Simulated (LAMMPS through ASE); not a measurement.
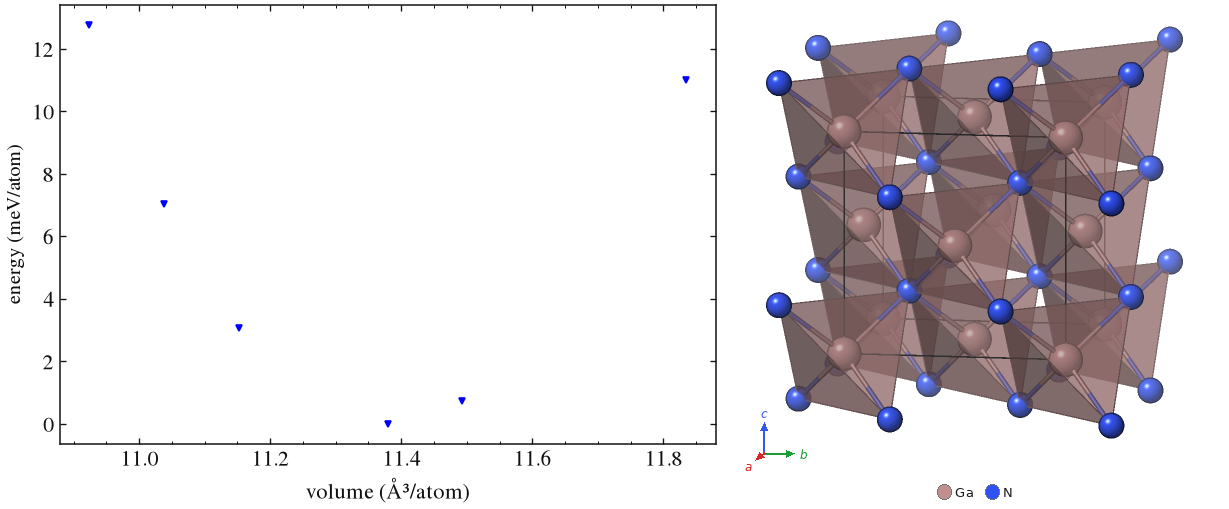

The plot gives the computed energy against volume for GaN, space group F-43m (No. 216). The conventional cell is drawn beside the plot.

The given structure:
```cif
data_structure
_symmetry_space_group_name_H-M 'P 1'
_symmetry_Int_Tables_number 1
_cell_length_a 4.5070
_cell_length_b 4.5070
_cell_length_c 4.5070
_cell_angle_alpha 90.000
_cell_angle_beta 90.000
_cell_angle_gamma 90.000
_cell_volume 91.55
loop_
_atom_site_label
_atom_site_type_symbol
_atom_site_fract_x
_atom_site_fract_y
_atom_site_fract_z
_atom_site_occupancy
Ga1 Ga 0.00000 0.00000 0.00000 1
Ga2 Ga 0.00000 0.50000 0.50000 1
Ga3 Ga 0.50000 0.00000 0.50000 1
Ga4 Ga 0.50000 0.50000 0.00000 1
N1 N 0.25000 0.25000 0.75000 1
N2 N 0.75000 0.75000 0.75000 1
N3 N 0.75000 0.25000 0.25000 1
N4 N 0.25000 0.75000 0.25000 1
```

Method: interatomic potential or force field; energies at scaled volumes of the given cell, shape and fractions fixed unless a setting frees them, counted from the fit's minimum, third-order Birch-Murnaghan fit (LAMMPS through ASE ASE 3.29.0, LAMMPS 22 Jul 2025 update 4).

- method: Tersoff
- potentials: GaN.tersoff

The points at volume 11.27 Å³/atom, 11.61 Å³/atom and 11.72 Å³/atom are left out of the plot. What values does the calculation give there?

```
volume (Å³/atom)  energy (meV/atom)
           11.27               0.75
           11.61               2.85
           11.72               6.29
```

Timing: the LAMMPS through ASE run behind this needed 1 s (wall time) on one thread of Arm Neoverse V1. The host was shared with other jobs.
